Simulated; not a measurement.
## Formation energy and levels of the substitutional impurity Pt_Mg in MgO (Fm-3m)

Aim: at which Fermi levels does Pt_Mg in MgO (Fm-3m) change its charge? The model is a cell of 54 host atoms with 1 Mg taken out and 1 Pt put in.

Calculated with an electronic-structure code; place-levels on r2SCAN runs: charge-transition levels and formation energies with image-charge correction and potential alignment at the atomic sites; PAW set soft_1.

Experimental background.

For MgO, rocksalt (bulk crystal), “Electronic structure of alkaline earth and post-transition metal oxides” (2009, arxiv:0908.1581) quotes earlier work: band gap (literature experimental gap) 7.83 eV [Literature value based on experiment; other listed experimental values range from 7.7 to …].

### Step 1. Set-up

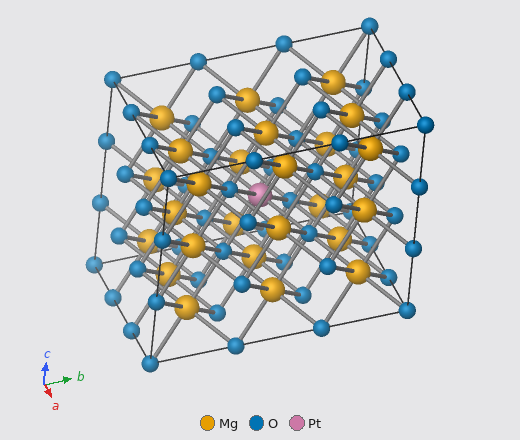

Start, viewed slightly off an axis; magnesium orange, oxygen blue, platinum pink. Bonds to atoms that aren't drawn are left out. Some periodic images of atoms are drawn too.

The cell holds 54 atoms: 26 Mg, 27 O and 1 Pt. Its edges and angles: a = 8.925 Å, b = 8.925 Å, c = 8.925 Å, α = 60.0°, β = 60.0°, γ = 60.0°. It derives from MgO (space group Fm-3m). Nearest the centre at fractional (0.667, 0.667, 0.333): Pt51 at 0.00 Å, O28 at 2.10 Å, O44 at 2.10 Å, O32 at 2.10 Å, O34 at 2.10 Å, O46 at 2.10 Å, O50 at 2.10 Å, Mg9 at 2.98 Å.

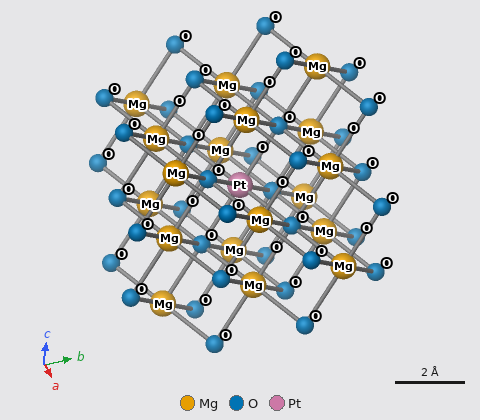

The atoms within 5 Å of the centre.

Known beforehand: the electronic dielectric constant, 3.24, and the static one, 10.37, from a response run on this crystal (DFPT, PBEsol) at that run's own cell.

The cell's shortest repeat is 8.9 Å.

### Step 2. The runs of each charge state

Levels follow from differences of total energies between charge states, each relaxed by itself.

Each atom starts 0.05 Å or so off its site in a random direction: a symmetric start keeps its symmetry, and would miss off-centre moves and Jahn–Teller distortions. Forces are taken at one point at (¼, ¼, ¼). The cell holds 1 electron more than the neutral one, with a uniform background that keeps it neutral on the whole. The electron count is odd, so at least one spin is unpaired; this run locks the moment at 1 μB.

The sampling was tested on the host first: at the k-points planned (1x1x1 shifted 0.25 0.25 0.25) its energy lies 0.020 eV an atom from the dense-mesh value, under the bound of 0.02 eV set for this test; that bounds the host's error, not the defect's.

One of the inputs; charge, spin and start change from state to state.

Input file qm1_M1.relax/input.yaml:

```yaml
crystal:
  lattice:
    - [0.0, 6.31124291, 6.31124291]
    - [6.31124291, 0.0, 6.31124291]
    - [6.31124291, 6.31124291, 0.0]
  atoms:
    - { symbol: Mg, position: [0.0, 0.0, 0.0] }
    - { symbol: O, position: [0.16666667, 0.16666667, 0.16666667] }
[... 6 atom lines left out ...]
    - { symbol: Mg, position: [0.0, 0.33333333, 0.33333333] }
[... 3 atom lines left out ...]
    - { symbol: Mg, position: [0.0, 0.66666667, 0.0] }
[... 1 atom line left out ...]
    - { symbol: Mg, position: [0.0, 0.66666667, 0.33333333] }
[... 5 atom lines left out ...]
    - { symbol: Mg, position: [0.33333333, 0.0, 0.33333333] }
[... 6 atom lines left out ...]
    - { symbol: O, position: [0.5, 0.5, 0.5] }
[... 1 atom line left out ...]
    - { symbol: O, position: [0.5, 0.5, 0.83333333] }
[... 1 atom line left out ...]
    - { symbol: O, position: [0.5, 0.83333333, 0.16666667] }
    - { symbol: Mg, position: [0.33333333, 0.66666667, 0.33333333] }
    - { symbol: O, position: [0.5, 0.83333333, 0.5] }
    - { symbol: Mg, position: [0.33333333, 0.66666667, 0.66666667] }
[... 1 atom line left out ...]
    - { symbol: Mg, position: [0.66666667, 0.0, 0.0] }
[... 1 atom line left out ...]
    - { symbol: Mg, position: [0.66666667, 0.0, 0.33333333] }
[... 4 atom lines left out ...]
    - { symbol: O, position: [0.83333333, 0.5, 0.16666667] }
    - { symbol: Mg, position: [0.66666667, 0.33333333, 0.33333333] }
    - { symbol: O, position: [0.83333333, 0.5, 0.5] }
    - { symbol: Mg, position: [0.66666667, 0.33333333, 0.66666667] }
[... 1 atom line left out ...]
    - { symbol: Mg, position: [0.66666667, 0.66666667, 0.0] }
    - { symbol: O, position: [0.83333333, 0.83333333, 0.16666667] }
    - { symbol: Pt, position: [0.66666667, 0.66666667, 0.33333333] }
[... 1 atom line left out ...]
    - { symbol: Mg, position: [0.66666667, 0.66666667, 0.66666667] }
    - { symbol: O, position: [0.83333333, 0.83333333, 0.83333333] }
  host:
    repeats: [3, 3, 3]
    atoms:
      - { symbol: Mg, position: [0.0, 0.0, 0.0] }
      - { symbol: O, position: [0.5, 0.5, 0.5] }
total_charge: -1
basis:
  ecutwfc: 500
  xc_grid: 2
hamiltonian:
  xc: r2scan
  pseudopotentials: { kind: paw, paw: { folder: soft_1 } }
kpoints:
  mp_grid: { grid: [1, 1, 1], shift: [0.25, 0.25, 0.25] }
magnetization:
  spin_polarized: true
  initial_magnetization: 1
  spin_locking: { lock_magnetization: hard }
scf:
  occupations: { method: fixed }
  max_iter: 100
output:
  forces: true
  charged_corrections:
    epsilon: 3.24
    static_epsilon: 10.37
    defect_position: [0.666667, 0.666667, 0.333333]
relax:
  f_tol: 0.02
  max_steps: 80
  random_displacement: { amplitude: 0.05, seed: 7000 }
checkpoint:
  write: "../qm1_M1.relax.run"
  compress: false
  write_wavefunctions: true
  write_every: 100000
```

On the command line:

```sh
$ dft run input.yaml --threads 4 --pin off --max-ram 7536MiB --backend cpu --events-out ev --progress --plain --runs-dir out
```

The relaxed structure is kept and the sampling changed to a 2×2×2 shifted mesh.

The run of this state that the levels use, under r2SCAN:

Input file qm1_M1.point/input.yaml:

```yaml
crystal:
  checkpoint: "../qm1_M1.relax.run"
  host: checkpoint
total_charge: -1
basis:
  ecutwfc: 500
  xc_grid: 2
hamiltonian:
  xc: r2scan
  pseudopotentials: { kind: paw, paw: { folder: soft_1 } }
kpoints:
  mp_grid: { grid: [2, 2, 2], shift: [0.5, 0.5, 0.5] }
magnetization:
  spin_polarized: true
  initial_magnetization: 1
  spin_locking: { lock_magnetization: hard }
scf:
  occupations: { method: fermi_dirac, width: 0.01 }
  max_iter: 100
output:
  forces: true
  eigenvalues: true
  charged_corrections:
    epsilon: 3.24
    static_epsilon: 10.37
    defect_position: [0.666667, 0.666667, 0.333333]
  eigenstates: { localisation: true }
  populations: true
  efg: {}
checkpoint:
  read: "../qm1_M1.relax.run"
  write: "../qm1_M1.point.run"
  compress: false
  write_wavefunctions: false
  write_every: 100000
```

Relaxations under r2SCAN at one point at (¼, ¼, ¼); times on 4 threads of Arm Neoverse V1, shared host:

```tsv
charge	moment (μB)	occupations	outcome	steps	largest displacement against the far atoms (Å)	time
−1	1	fixed	converged	11	0.35	10 min
0	0	fixed	not converged	-	-	84 s
0	0	fermi-dirac	converged	10	0.37	2.4 min
+1	1	fixed	converged	7	0.17	3.3 min
0	2	fixed	converged	6	0.13	2.6 min
```

Single points under r2SCAN at a 2×2×2 shifted mesh; times on 4 threads of Arm Neoverse V1, shared host:

```tsv
charge	moment (μB)	occupations	outcome	time
−1	1	fermi-dirac	converged	2.4 min
0	0	fermi-dirac	converged	63 s
+1	1	fermi-dirac	converged	2.3 min
0	2	fermi-dirac	converged	2.5 min
```

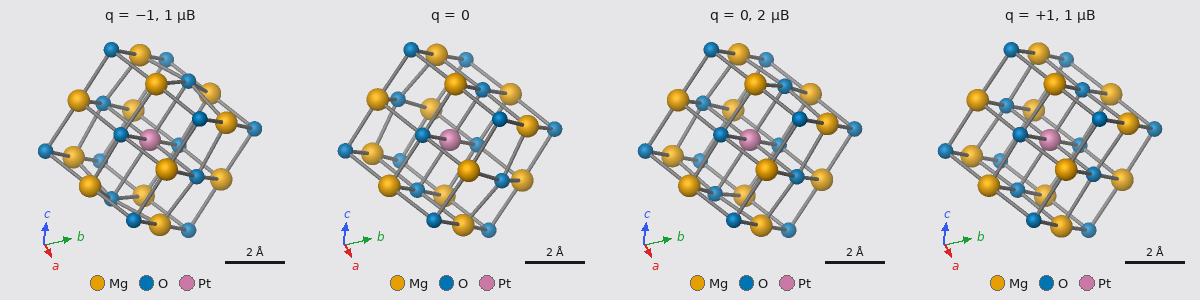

The structures near the centre after relaxation with r2SCAN, by charge.

Distances (Å) from Pt51 to the nearest atoms after relaxation with r2SCAN:

```tsv
charge	moment (μB)	1.	2.	3.	4.	5.	6.
−1	1	O 2.23	O 2.23	O 2.23	O 2.23	O 2.45	O 2.45
0	0	O 2.08	O 2.08	O 2.08	O 2.08	O 2.47	O 2.47
0	2	O 2.23	O 2.23	O 2.23	O 2.23	O 2.23	O 2.23
+1	1	O 2.07	O 2.07	O 2.07	O 2.07	O 2.27	O 2.27
```

### Step 3. Placing the levels, r2SCAN

A charged cell interacts with its images and the background, and its potential has another zero than the host's. place-levels removes the first by a point-charge model, screened by the static dielectric constant since the ions have relaxed around the charge, and the second by comparing potentials at atoms far from the defect.

The host is a run of the defect-free crystal in the same cutoffs, grids and k-points, so that basis and sampling errors cancel in part in the differences. The host is run in a cell of 2 atoms on a matching mesh. Its band edges are searched through the zone by a band path, so the gap is smaller than, or equal to, that on the mesh. Chemical potentials are energies per atom of Mg (hcp) and Pt (fcc), run with the same functional and cutoff.

Input file levels.point.yaml:

```yaml
host:
  run: host.point.run
states: [qm1_M1.point.run, q0.point.run, qp1_M1.point.run, q0_M2.point.run]
geometry_from:
  qm1_M1.point.run: qm1_M1.relax.run
  q0.point.run: q0.relax_smeared.run
  qp1_M1.point.run: qp1_M1.relax.run
  q0_M2.point.run: q0_M2.relax.run
chemical_potentials:
  Mg:
    energy: -1926.407918
    dataset: "<sha256 of the dataset>"
  Pt:
    energy: -12538.255568
    dataset: "<sha256 of the dataset>"
epsilon: 3.24
static_epsilon: 10.37
vertical:
  - { from: qm1_M1.point.run, to: qm1_M1.point_neutral.run }
  - { from: qp1_M1.point.run, to: qp1_M1.point_neutral.run }
```

On the command line:

```sh
$ dft place-levels levels.point.yaml -- --threads 4 --pin off --max-ram 7536MiB
```

Numbers of over 12 decimals in the logs are rounded to 6 here.

What it wrote:

```text
[... repeated set-up lines and file paths are left out, and long positions are rounded to six places ...]
(+1/0) 2.591 eV above the valence edge, 3.087 eV under the conduction edge
(0/-1) 4.268 eV above the valence edge, 1.409 eV under the conduction edge
formation energy of charge +1: +5.056 eV with the Fermi level at the valence edge
formation energy of charge 0: +7.647 eV with the Fermi level at the valence edge
formation energy of charge -1: +11.915 eV with the Fermi level at the valence edge
vertical -1 to 0: no energy, since no alignment is typed
  the change from vertical[0].from (qm1_M1.point.run) to vertical[0].to (qm1_M1.point_neutral.run): by its potential at epsilon 3.24 it stands at 0.667 0.667 0.333, with an rms radius of about 1.8 Å (1.1 1.1 1.1 Å across the planes of the cell's vectors); [...]
vertical +1 to 0: no energy, since no alignment is typed
  the change from vertical[1].from (qp1_M1.point.run) to vertical[1].to (qp1_M1.point_neutral.run): by its potential at epsilon 3.24 it stands at 0.667 0.667 0.333, with an rms radius of about 1.8 Å (1.1 1.1 1.1 Å across the planes of the cell's vectors); [...]
  edges by r2scan, gap 5.678 eV; the host is sampled to repeats of 17.85 Å
  the defect's cells are sampled to repeats of 17.85 Å, like sampling
  charge +1: -78069.1856 eV with its correction of +0.732 eV, at epsilon 10.37, aligned at sites: +0.4796 eV, mean over 21 atomic sites at or beyond 4.46 Å from the defect at [0.6667, 0.6667, 0.3333], with +0.000000 for the charge's moments and without [...]
  charge 0: +0.000 eV for its dipole among its images, +0.000 omitted
  charge -1: -78046.9575 eV with its correction of -0.229 eV, at epsilon 10.37, aligned at sites: +0.4810 eV, mean over 21 atomic sites at or beyond 4.46 Å from the defect at [0.6667, 0.6667, 0.3333], with +0.000000 for the charge's moments and without [...]
  charge 0: states[1] (q0.point.run) stands 0.323 eV higher, with a moment of 0.00 μB against 2.00
  of states[2] (qp1_M1.point.run): its alignment with the host at atomic sites is doubtful: the cell is too small to show whether the defect's potential has decayed: take a larger one; stability_check_not_made
  of states[3] (q0_M2.point.run): its alignment with the host at atomic sites is doubtful: the cell is too small to show whether the defect's potential has decayed: take a larger one; stability_check_not_made
  of states[0] (qm1_M1.point.run): its alignment with the host at atomic sites is doubtful: the cell is too small to show whether the defect's potential has decayed: take a larger one; stability_check_not_made
  of states[1] (q0.point.run): its alignment with the host at atomic sites is doubtful: the cell is too small to show whether the defect's potential has decayed: take a larger one
  of vertical[0].from (qm1_M1.point.run): stability_check_not_made
  of vertical[1].from (qp1_M1.point.run): stability_check_not_made
```

Run time: 0.4 s. Hardware: 4 threads of Arm Neoverse V1, shared host.

Levels between the charges placed, in eV above the valence top:

```tsv
	gap (eV)	(+1/0)	(0/−1)
r2SCAN	5.68	2.59	4.27
```

Corrections by state:

```tsv
charge	moment (μB)	image terms and alignment (eV)	band filling (eV)	ε used	over the lowest of its charge, as the program ranks them, band filling apart (eV)
+1	1.0	0.732	-	10.37	0.000
0	2.0	0.000	-	-	0.000
−1	1.0	-0.229	-	10.37	0.000
0	0.0	0.000	-	-	0.323
```

The charged structures listed were also run neutral, and place-levels reads from each pair, by the potential or the spins, how wide the charge is by which they differ; that can be the carrier of either run.

```tsv
charge	rms radius (Å)	spread where it is widest against the cell (Å)	wide from (Å)	reading
+1	1.8	1.05	1.26	narrow
−1	1.8	1.06	1.26	narrow
```

The neutral runs of these pairs need not share the spin of the lowest neutral state, and very wide values only mean spread over the cell.

From the program's caveats on the states, each cut to its opening words:

- charge +1 (1 μB), 0 (2 μB), −1 (1 μB), 0: its alignment with the host at atomic sites is doubtful: the cell is too small to show whether the defect's potential has decayed: take a larger one
- charge +1 (1 μB), 0 (2 μB), −1 (1 μB): flagged: stability check not made

Chemical potentials of the elements' reference phases, run alike. Formation energies (elemental references), with the Fermi level at the valence top and at the conduction bottom (gap 5.68 eV):

```tsv
charge	at valence top (eV)	at conduction bottom (eV)	correction included (eV)
+1	5.06	10.73	0.73
0	7.65	7.65	0.00
−1	11.92	6.24	-0.23
```

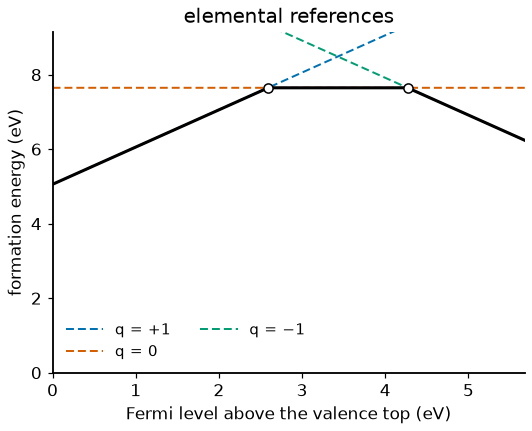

Formation energy against Fermi level; the thick line follows the lowest charge state and circles mark the transition levels.

### Step 4. Summary of results

```yaml
gap_of_the_host: 5.68 eV (r2SCAN)
level_plus_1_over_0: 2.59 eV above the valence top
level_0_minus_1: 4.27 eV above the valence top
lowest_of_the_charges_placed_just_above_the_valence_top_0p02_ev: +1
lowest_of_the_charges_placed_just_below_the_conduction_bottom_0p02_ev: −1
lowest_formation_energy_at_mid_gap_of_the_charges_run_elemental_references: 7.65 eV
```

Of the charges placed (−1, 0 and +1), the lowest changes at 2.59 eV (+1/0) and 4.27 eV (0/−1) above the valence top, in a gap of 5.68 eV. Charges above +1 and below −1 were not placed, so these runs say nothing of levels that involve them. States placed: +1 at 1 μB; 0 at 2 μB and 0 μB; −1 at 1 μB. Other spin states or structures, where not listed, weren't placed. Pt is taken at its element; compounds, which aren't counted here, bound the chemical potentials and would shift these formation energies. The program doubts the alignment of potentials for at least one state, a sign that the cell is small. Keep in mind: the images are only 8.9 Å apart; r2SCAN makes the gap too small and tends to spread out bound carriers; where a gas molecule sets a chemical potential or the host's formation energy, its binding is uncorrected; spin–orbit coupling, which can matter with heavy atoms, is left out.

Computed beside measured:

```
                             quantity  measured           r2SCAN
band gap (least gap of the host) (eV)      7.83  5.68 (-2.15 eV)
```

Measured values from arxiv:0908.1581 (2009).

How well it matches: The band gap is off by -2.15 eV: a clear miss. Local and semilocal functionals usually give gaps below the measured ones. Zero-point and thermal motion shift the measured gap.

[Logs are printed without paths, hosts, clocks, repeated set-up lines and the standing remarks that a program may print on its own settings, such as how far it seeks lower states.]

[Hosts, paths, dates, database ids (printed as entryN), source tags and the programs' standing remarks are cut or masked in the printed files.]

[Where a table of states has a column of steps, it counts the stored structures, which are thinned; the runs took as many ionic steps or more.]

[A defect's name tells the site on which it was built; relaxed atoms can leave that site.]

[For some hosts the program warned that the k-mesh of the response run may be too coarse for force constants and the static dielectric constant; such warnings are not shown here.]
